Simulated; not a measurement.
# Levels of theory for the phonons of Os (P6_3/mmc, 2 atoms in the cell), part 3 of 3

Wanted: the same phonon run on Os (P6_3/mmc, 2 atoms in the cell) at several levels of theory.

DFT PBEsol, scalar-relativistic, plane waves, PAW; PAW set soft_1 (the session's first sound run).

So far, highest optical mode at the zone centre (no LO-TO term) (cm⁻¹): step 4 (phonons at this level, cutoff 420 eV, spin none, PBEsol, PAW; PAW set soft_1) 225; step 6 (LDA, PAW; PAW set soft_1, cell volume -1.4 %) 229; step 8 (PBE, PAW; PAW set soft_1, cell volume +2.8 %) 216.

### Step 9. Relaxation at the next level, cutoff 420 eV, spin none (run 3)

PBE is the common GGA; it tends to give cells a little large. A dispersion correction is added, which pulls weakly bound parts together and so changes the cell and the soft modes. The cell is relaxed at this level first, starting from the base cell; the level goes from PBEsol, PAW; PAW set soft_1 to PBE+D3(BJ), PAW; PAW set soft_1. More than one thing changes, so a shift can't be laid on one alone.

This step: DFT PBE+D3(BJ), scalar-relativistic, plane waves, PAW; PAW set soft_1.

input.yaml reads:

```yaml
crystal:
  lattice:
    - [2.7278821794, 0.0, 0.0]
    - [-1.3639410897, 2.3624152659, 0.0]
    - [0.0, 0.0, 4.3111672218]
  atoms:
    - { symbol: Os, position: [0.3333333333, 0.6666666667, 0.25] }
    - { symbol: Os, position: [0.6666666667, 0.3333333333, 0.75] }
kpoints:
  mp_grid: { grid: [18, 18, 12] }
hamiltonian:
  xc: pbe
  dispersion: d3bj
  pseudopotentials: { kind: paw, paw: { folder: soft_1 } }
scf:
  occupations: { method: methfessel_paxton, width: 0.2 }
output:
  forces: true
  stress: true
  eigenvalues: true
  write_density: true
  write_potential: true
  elf: true
  volumetric_format: npy
relax:
  adjacent_minimum: "off"
  f_tol: 0.001
  max_steps: 60
  cell: { stress_tol: 0.01 }
```

Started as:

```
$ dft run input.yaml --threads 4 --pin off --max-ram 16384MiB --backend cpu --events-out ev --progress --plain --runs-dir out
```

Numbers of over 12 decimals in the logs are rounded to 6 here.

What it wrote:

```text
[...]
Crystal: 2 atoms, lattice volume = 27.783 Å³
Basis set: ecut = 420 eV, 537 PW (Γ), exchange–correlation on 40×40×60 points (8 copies of the dense FFT grid, shifted against one another)
Bands: 20, of which v1, the nominal top of the filled ones, is band 16 counted from 1 (15 counted from 0)
Symmetry: 24 space group operations
[...]
k-points: 259 of 3888
[...]
k-point 258: bands = [... 12 lower, 22.5252, 22.5252, 24.5902, 24.5902, 27.5916, 27.5916, 34.2915, 34.2915]
--- Relaxed structure (4 steps of the walk, 3 accepted, 1 SCFs on fresh bases) ---
[...]
cell:  # Å, volume = 28.0271 Å³
    - [2.735592, 0.0, 0.0]
    - [-1.367796, 2.369092, 0.0]
    - [0.0, 0.0, 4.324586]
  atoms:
    - { symbol: Os, position: [0.333333, 0.666667, 0.25] }
    - { symbol: Os, position: [0.666667, 0.333333, 0.750000] }
[key lines of the parts left out:]
SCF converged after 5 iterations
Free energy (F): -22773.135606 eV
Fermi energy:    25.958438 eV
P = ⅓ Tr σ = -0.0077 GPa (-0.077 kbar)
```

Elapsed: 6.9 s, on 4 threads of Arm Neoverse V2, shared host; peak memory 0.42 GiB.

The steps of the relaxation:

```
step  energy less that of the first step (eV)  largest force component (eV/Å)  pressure (GPa)  volume (Å³)
   1                                   0.0000                          0.0000            3.75        27.78
   2                                   0.0090                          0.0000           -7.07        28.52
   3                                  -0.0026                          0.0000           -0.12        28.04
   4                                  -0.0026                          0.0000            0.00        28.03
  5*                                  -0.0028                          0.0000           -0.01        28.03
```

Relaxation steps marked * repeat the geometry before them on a plane-wave basis chosen anew for their cell, so energy and pressure can jump there. Relaxation step 2 was tried and not accepted.

Forces are held to the 24 operations that the run works with; a distortion that breaks them can't arise in this run.

```
conventional cell, symmetrised  before  after  change
                         a (Å)   2.728  2.736  +0.3 %
                         b (Å)   2.728  2.736  +0.3 %
                         c (Å)   4.311  4.325  +0.3 %
              volume (Å³/atom)   13.89  14.01  +0.9 %
```

The relaxed structure:

```xyz
2
Lattice="2.7356 0.0000 0.0000 -1.3678 2.3691 0.0000 0.0000 0.0000 4.3246" Properties=species:S:1:pos:R:3 pbc="T T T"
Os    0.0000    1.5794    1.0811
Os    1.3678    0.7897    3.2434
```

The volume is 14.01 Å³/atom, +0.9 % against the base level.

### Step 10. Phonons at this level, cutoff 420 eV, spin none (run 4)

Phonons at this level's own cell.

input.yaml, the sections that differ from step 9:

```yaml
crystal:
  lattice:
    - [2.7355916675, 0.0, 0.0]
    - [-1.3677958338, 2.3690918784, 0.0]
    - [0.0, 0.0, 4.3245856236]
  atoms:
    - { symbol: Os, position: [0.3333333333, 0.6666666667, 0.25] }
    - { symbol: Os, position: [0.6666666667, 0.3333333333, 0.75] }
output:
  eigenvalues: true
phonons:
  method: dfpt
# kpoints, hamiltonian, scf: as in step 9
# relax: removed
```

What it wrote:

```text
[...]
Crystal: 2 atoms, lattice volume = 28.027 Å³
Basis set: ecut = 420 eV, 537 PW (Γ), exchange–correlation on 40×40×60 points (8 copies of the dense FFT grid, shifted against one another)
Bands: 20, of which v1, the nominal top of the filled ones, is band 16 counted from 1 (15 counted from 0)
Symmetry: 24 space group operations
k-points: 637 of 3888 (irreducible under 4 space group operations, time reversal used)
[...]
ASR residual: 8.655e-5 → 0.000e0 eV/Å²; symmetrization residual: 8.255e-10 eV/Å²
  pairwise dispersion correction: d3bj (s6 = 1.0, s8 = 0.7875, a1 = 0.4289, a2_bohr = 4.4407), with the weights of each atom's references fixed at the reference crystal's, and the forces and stress that the weights' published response gives there kept as a pressure on the atom's counted neighbours (hamiltonian.dispersion)
  ASR residual per site (eV/Å²): 8.65e-5 8.65e-5
  Γ frequencies (cm⁻¹): 0.00 0.00 0.00 165.11 165.11 226.42
[...]
[key lines of the parts left out:]
SCF converged after 8 iterations
Free energy (F): -22773.135606 eV
Fermi energy:    25.958440 eV
```

Wall time 20 s (4 threads); peak memory 1.2 GiB; 75 s of CPU time.

The highest optical mode at the zone centre (no LO-TO term) is 226.4 cm⁻¹, +1.2 cm⁻¹ against the base run, at a volume +0.9 % from the base. Acoustic zeros apart, the lowest mode solved is real, 165 cm⁻¹.

### Step 11. Relaxation at the next level, cutoff 500 eV, spin none

The meta-GGA r2SCAN uses the kinetic energy density and often gives cells nearer experiment than a GGA. The cell is relaxed at this level first, starting from the base cell; the level goes from PBEsol, PAW; PAW set soft_1 to r2SCAN, PAW; PAW set soft_1, with a cutoff of 500 eV.

This step: DFT r2SCAN, scalar-relativistic, plane waves, PAW; PAW set soft_1.

input.yaml reads:

```yaml
crystal:
  lattice:
    - [2.7278821794, 0.0, 0.0]
    - [-1.3639410897, 2.3624152659, 0.0]
    - [0.0, 0.0, 4.3111672218]
  atoms:
    - { symbol: Os, position: [0.3333333333, 0.6666666667, 0.25] }
    - { symbol: Os, position: [0.6666666667, 0.3333333333, 0.75] }
kpoints:
  mp_grid: { grid: [18, 18, 12] }
hamiltonian:
  xc: r2scan
  pseudopotentials: { kind: paw, paw: { folder: soft_1 } }
scf:
  occupations: { method: methfessel_paxton, width: 0.2 }
output:
  forces: true
  stress: true
  eigenvalues: true
relax:
  adjacent_minimum: "off"
  f_tol: 0.001
  max_steps: 60
  cell: { stress_tol: 0.01 }
```

What it wrote:

```text
[...]
Crystal: 2 atoms, lattice volume = 27.783 Å³
Basis set: ecut = 500 eV, 687 PW (Γ), exchange–correlation on 80×80×128 points (64 copies of the dense FFT grid, shifted against one another)
Bands: 20, of which v1, the nominal top of the filled ones, is band 16 counted from 1 (15 counted from 0)
Symmetry: 24 space group operations
[...]
k-points: 259 of 3888
[...]
k-point 258: bands = [... 12 lower, 22.1353, 22.1353, 24.3112, 24.3112, 27.4469, 27.4469, 34.3948, 34.3948]
--- Relaxed structure (4 steps of the walk, 3 accepted, 1 SCFs on fresh bases) ---
[...]
cell:  # Å, volume = 28.0414 Å³
    - [2.737500, 0.0, 0.0]
    - [-1.368750, 2.370744, 0.0]
    - [0.0, 0.0, 4.320763]
  atoms:
    - { symbol: Os, position: [0.333333, 0.666667, 0.25] }
    - { symbol: Os, position: [0.666667, 0.333333, 0.750000] }
[key lines of the parts left out:]
SCF converged after 6 iterations
Free energy (F): -22797.642872 eV
Fermi energy:    25.743810 eV
P = ⅓ Tr σ = -0.0026 GPa (-0.026 kbar)
```

The job ended after 17 s (4 threads; peak memory 0.5 GiB).

Step by step:

```
step  energy less that of the first step (eV)  largest force component (eV/Å)  pressure (GPa)  volume (Å³)
   1                                   0.0000                          0.0000            4.03        27.78
   2                                   0.0110                          0.0000           -7.88        28.59
   3                                  -0.0031                          0.0000           -0.15        28.05
   4                                  -0.0031                          0.0000            0.00        28.04
  5*                                  -0.0033                          0.0000            0.00        28.04
```

Relaxation steps marked * repeat the geometry before them on a plane-wave basis chosen anew for their cell, so energy and pressure can jump there. Relaxation step 2 was tried and not accepted.

The run keeps the 24 symmetry operations that it works with, so distortions that break them were not tested.

```
conventional cell, symmetrised  before  after  change
                         a (Å)   2.728  2.737  +0.4 %
                         b (Å)   2.728  2.737  +0.4 %
                         c (Å)   4.311  4.321  +0.2 %
              volume (Å³/atom)   13.89  14.02  +0.9 %
```

Final coordinates:

```xyz
2
Lattice="2.7375 0.0000 0.0000 -1.3687 2.3707 0.0000 0.0000 0.0000 4.3208" Properties=species:S:1:pos:R:3 pbc="T T T"
Os    0.0000    1.5805    1.0802
Os    1.3687    0.7902    3.2406
```

The volume is 14.02 Å³/atom, +0.9 % against the base level.

The cell grew by 0.9 % in volume.

### Step 12. Phonons at this level, cutoff 500 eV, spin none

Phonons at this level's own cell.

input.yaml, the sections that differ from step 11:

```yaml
crystal:
  lattice:
    - [2.7374996366, 0.0, 0.0]
    - [-1.3687498183, 2.3707442281, 0.0]
    - [0.0, 0.0, 4.3207627158]
  atoms:
    - { symbol: Os, position: [0.3333333333, 0.6666666667, 0.25] }
    - { symbol: Os, position: [0.6666666667, 0.3333333333, 0.75] }
output:
  eigenvalues: true
phonons:
  method: dfpt
# kpoints, hamiltonian, scf: as in step 11
# relax: removed
```

What it wrote:

```text
[...]
Crystal: 2 atoms, lattice volume = 28.041 Å³
Basis set: ecut = 500 eV, 687 PW (Γ), exchange–correlation on 100×100×160 points (125 copies of the dense FFT grid, shifted against one another)
Bands: 20, of which v1, the nominal top of the filled ones, is band 16 counted from 1 (15 counted from 0)
Symmetry: 24 space group operations
k-points: 1037 of 3888 (irreducible under 2 space group operations, time reversal used)
[...]
k-point 2: bands = [... 12 lower, 22.6516, 23.2194, 23.2194, 24.6064, 24.6064, 24.6692, 27.5285, 27.5285, ... 4 higher]
  k-point 1036: bands = [... 12 lower, 21.9344, 22.8686, 23.5713, 26.1281, 27.7950, 27.9619, 29.8749, 33.7543, ... 4 higher]
[...]
ASR residual: 3.617e-5 → 0.000e0 eV/Å²; symmetrization residual: 1.362e-8 eV/Å²
  ASR residual per site (eV/Å²): 3.62e-5 3.62e-5
  Γ frequencies (cm⁻¹): 0.00 0.00 0.00 166.44 166.44 222.96
[...]
[key lines of the parts left out:]
SCF converged after 9 iterations
Free energy (F): -22797.642872 eV
Fermi energy:    25.743810 eV
```

Elapsed: 1.8 min, on 4 threads; peak memory 2.2 GiB; 6.9 min of CPU time.

The highest optical mode at the zone centre (no LO-TO term) is 223.0 cm⁻¹, -2.3 cm⁻¹ against the base run, at a volume +0.9 % from the base. Acoustic zeros apart, the lowest mode solved is real, 166 cm⁻¹.

### Step 13. Relaxation at the next level, cutoff 420 eV, spin spin-orbit

PBE is the common GGA; it tends to give cells a little large. Spin-orbit coupling is switched on, since it can soften modes where heavy elements set the states near the gap or the Fermi level. The cell is relaxed at this level first, starting from the base cell; the level goes from PBEsol, PAW; PAW set soft_1 to PBE+SOC, PAW; PAW set soft_1. More than one thing changes, so a shift can't be laid on one alone.

This step: DFT PBE, spin-orbit coupling, plane waves, PAW; PAW set soft_1.

input.yaml reads:

```yaml
crystal:
  lattice:
    - [2.7278821794, 0.0, 0.0]
    - [-1.3639410897, 2.3624152659, 0.0]
    - [0.0, 0.0, 4.3111672218]
  atoms:
    - { symbol: Os, position: [0.3333333333, 0.6666666667, 0.25] }
    - { symbol: Os, position: [0.6666666667, 0.3333333333, 0.75] }
kpoints:
  mp_grid: { grid: [18, 18, 12] }
hamiltonian:
  xc: pbe
  pseudopotentials: { kind: paw_fr, paw: { folder: soft_1 } }
scf:
  occupations: { method: methfessel_paxton, width: 0.2 }
output:
  forces: true
  stress: true
  eigenvalues: true
magnetization:
  noncollinear: true
  spin_orbit: true
relax:
  adjacent_minimum: "off"
  f_tol: 0.001
  max_steps: 60
  cell: { stress_tol: 0.01 }
```

What it wrote:

```text
[...]
non-collinear run that drives no moment, with spin-orbit: no starting moment large enough to seed its density (crystal.atoms[].spin), no starting occupations that ask for one, no magnetisation constraint and no magnetic field, so the semilocal B_xc is pinned to zero
Crystal: 2 atoms, lattice volume = 27.783 Å³
[...]
--- Relaxed structure (6 steps of the walk, 5 accepted, 2 SCFs on fresh bases) ---
[...]
cell:  # Å, volume = 28.5745 Å³
    - [2.755207, 0.0, 0.0]
    - [-1.377603, 2.386079, 0.0]
    - [0.0, 0.0, 4.346504]
  atoms:
    - { symbol: Os, position: [0.333333, 0.666667, 0.250000] }
    - { symbol: Os, position: [0.666667, 0.333333, 0.750000] }
[key lines of the parts left out:]
SCF converged after 5 iterations
Magnetization: |M| = 0.0000 μB,  M = (+0.0000, +0.0000, +0.0000) μB
Free energy (F): -22830.495625 eV
Fermi energy:    25.454542 eV
P = ⅓ Tr σ = -0.0001 GPa (-0.001 kbar)
```

It took 62 s on 4 threads; peak memory 0.76 GiB.

The volume is 14.29 Å³/atom, +2.8 % against the base level.

### Step 14. Phonons at this level, cutoff 420 eV, spin spin-orbit

Phonons at this level's own cell.

input.yaml, the sections that differ from step 13:

```yaml
crystal:
  lattice:
    - [2.7552066373, 0.0, 0.0]
    - [-1.3776033186, 2.3860789406, 0.0]
    - [0.0, 0.0, 4.3465036381]
  atoms:
    - { symbol: Os, position: [0.3333333333, 0.6666666667, 0.25] }
    - { symbol: Os, position: [0.6666666667, 0.3333333333, 0.75] }
output:
  eigenvalues: true
phonons:
  method: dfpt
# kpoints, hamiltonian, scf, magnetization: as in step 13
# relax: removed
```

What it wrote:

```text
[...]
Crystal: 2 atoms, lattice volume = 28.575 Å³
Basis set: ecut = 420 eV, 573 PW (Γ), exchange–correlation on 40×40×60 points (8 copies of the dense FFT grid, shifted against one another)
Bands: 40, of which v1, the nominal top of the filled ones, is band 32 counted from 1 (31 counted from 0)
Symmetry: 24 space group operations + 24 with time reversal
[...]
k-point 2: bands = [... 28 lower, 23.3787, 23.3787, 24.2859, 24.2859, 24.3380, 24.3380, 24.6093, 24.6093, ... 12 higher]
  k-point 636: bands = [... 28 lower, 23.6271, 23.6271, 24.0721, 24.0721, 27.5916, 27.5916, 27.5928, 27.5928, ... 12 higher]
[...]
ASR residual: 1.225e-4 → 0.000e0 eV/Å²; symmetrization residual: 8.250e-10 eV/Å²
  ASR residual per site (eV/Å²): 1.23e-4 1.23e-4
  Γ frequencies (cm⁻¹): 0.00 0.00 0.00 160.25 160.25 215.15
[...]
[key lines of the parts left out:]
SCF converged after 8 iterations
Magnetization: |M| = 0.0000 μB,  M = (+0.0000, +0.0000, +0.0000) μB
Free energy (F): -22830.495625 eV
Fermi energy:    25.454542 eV
```

It took 1.8 min on 4 threads; peak memory 4 GiB; 6.9 min of CPU time.

Patterns of degenerate modes are one choice out of their space. Modes at Γ:

```
mode  frequency (cm⁻¹)  symmetry
   1               0.0  acoustic
   2               0.0  acoustic
   3               0.0  acoustic
   4             160.2       E2g
   5             160.2       E2g
   6             215.2       B1g
```

The highest optical mode at the zone centre (no LO-TO term) is 215.2 cm⁻¹, -10.1 cm⁻¹ against the base run, at a volume +2.8 % from the base. Acoustic zeros apart, the lowest mode solved is real, 160 cm⁻¹.

### Step 15. The series together

Times are for 4 threads of Arm Neoverse V2, shared host. The series side by side:

```
no.                            level  highest optical mode at the zone centre (no LO-TO term) (cm⁻¹)  volume per atom (Å³)  lowest optical zone-centre mode (cm⁻¹)     time  memory (GiB)
  1      PBEsol, PAW; PAW set soft_1                                                           225.2                 13.89                                   166.3     18 s           1.2
  2         LDA, PAW; PAW set soft_1                                                           228.8                 13.70                                   168.5     18 s           1.2
  3         PBE, PAW; PAW set soft_1                                                           215.7                 14.28                                   160.8     21 s           1.3
  4  PBE+D3(BJ), PAW; PAW set soft_1                                                           226.4                 14.01                                   165.1     20 s           1.2
  5      r2SCAN, PAW; PAW set soft_1                                                           223.0                 14.02                                   166.4  1.8 min           2.2
  6     PBE+SOC, PAW; PAW set soft_1                                                           215.2                 14.29                                   160.2  1.8 min           4.0
```

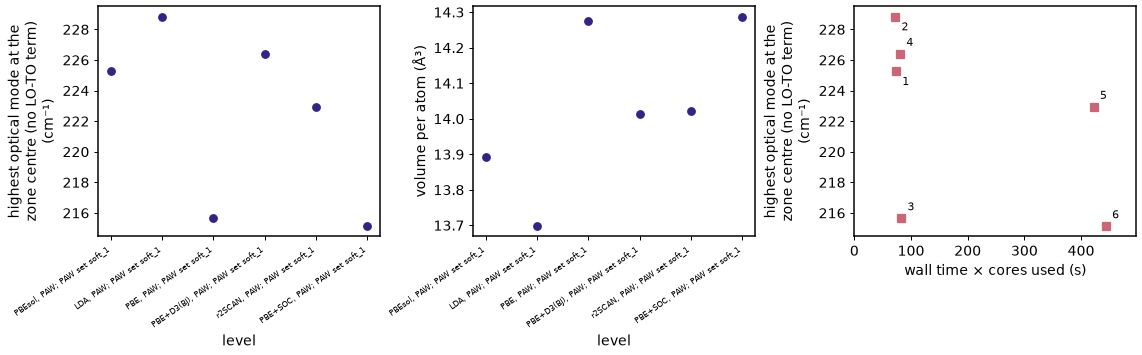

The series as plots; the last panel sets the first result against cost, with the runs numbered as in the table.

### Step 16. The ladder

All rungs together, with their cost.

Cost is the CPU time of the rung's last relaxation and its phonon run. Ladder, by row:

```
                          level  volume (Å³/atom)  gap on mesh (eV)  highest optical mode at Γ (cm⁻¹)  lowest solved mode, acoustic zeros apart (cm⁻¹)  highest frequency (cm⁻¹)  zero-point energy (eV/cell)  mean ε∞  core-minutes
    PBEsol, PAW; PAW set soft_1             13.89                 0                             225.2                                            166.3                         –                            –        –           1.5
       LDA, PAW; PAW set soft_1              13.7                 0                             228.8                                            168.5                         –                            –        –           1.7
       PBE, PAW; PAW set soft_1             14.28                 0                             215.7                                            160.8                         –                            –        –             2
PBE+D3(BJ), PAW; PAW set soft_1             14.01                 0                             226.4                                            165.1                         –                            –        –           1.7
    r2SCAN, PAW; PAW set soft_1             14.02                 0                               223                                            166.4                         –                            –        –             8
   PBE+SOC, PAW; PAW set soft_1             14.29                 0                             215.2                                            160.2                         –                            –        –            11
```

### Step 17. What came out

```
highest optical mode at the zone centre (no LO-TO term), PBEsol, PAW; PAW set soft_1     : 225 cm⁻¹
highest optical mode at the zone centre (no LO-TO term), LDA, PAW; PAW set soft_1        : 229 cm⁻¹
highest optical mode at the zone centre (no LO-TO term), PBE, PAW; PAW set soft_1        : 216 cm⁻¹
highest optical mode at the zone centre (no LO-TO term), PBE+D3(BJ), PAW; PAW set soft_1 : 226 cm⁻¹
highest optical mode at the zone centre (no LO-TO term), r2SCAN, PAW; PAW set soft_1     : 223 cm⁻¹
highest optical mode at the zone centre (no LO-TO term), PBE+SOC, PAW; PAW set soft_1    : 215 cm⁻¹
```

In words: By the CPU time of the phonon run, the cheapest rung within 2 % of the dearest one (PBE+SOC, PAW; PAW set soft_1, 215 cm⁻¹) in this frequency is PBE, PAW; PAW set soft_1 (216 cm⁻¹). Cost alone does not say which rung is right; that takes a measurement or a higher method. Across the rungs the highest optical mode at the zone centre (no LO-TO term) spans 215 cm⁻¹ (PBE+SOC, PAW; PAW set soft_1) to 229 cm⁻¹ (LDA, PAW; PAW set soft_1), a spread of 6.1 % of the base value, while the cell spans 13.70 (LDA, PAW; PAW set soft_1) to 14.29 Å³/atom (PBE+SOC, PAW; PAW set soft_1). The phonon runs cost from 66 s (LDA, PAW; PAW set soft_1) to 6.9 min (PBE+SOC, PAW; PAW set soft_1) of CPU time. The lowest optical mode at Γ spans 160 cm⁻¹ (PBE+SOC, PAW; PAW set soft_1) to 169 cm⁻¹ (LDA, PAW; PAW set soft_1). With no gap, or one that is small against the smearing, the frequencies hang on the k mesh and the smearing, most of all near Kohn anomalies. The PAW files were made for PBE and serve the other functionals too. In the phonons the program treats the change of the C6 weights of the dispersion term with coordination only in part. These are harmonic frequencies at zero temperature: anharmonic shifts, linewidths and thermal expansion are left out.

[Logs are printed without paths, hosts, clocks, repeated set-up lines and the standing remarks that a program may print on its own settings, such as how far it seeks lower states.]

[Hosts, paths, dates, database ids (printed as entryN), source tags and the programs' standing remarks are cut or masked in the printed files.]
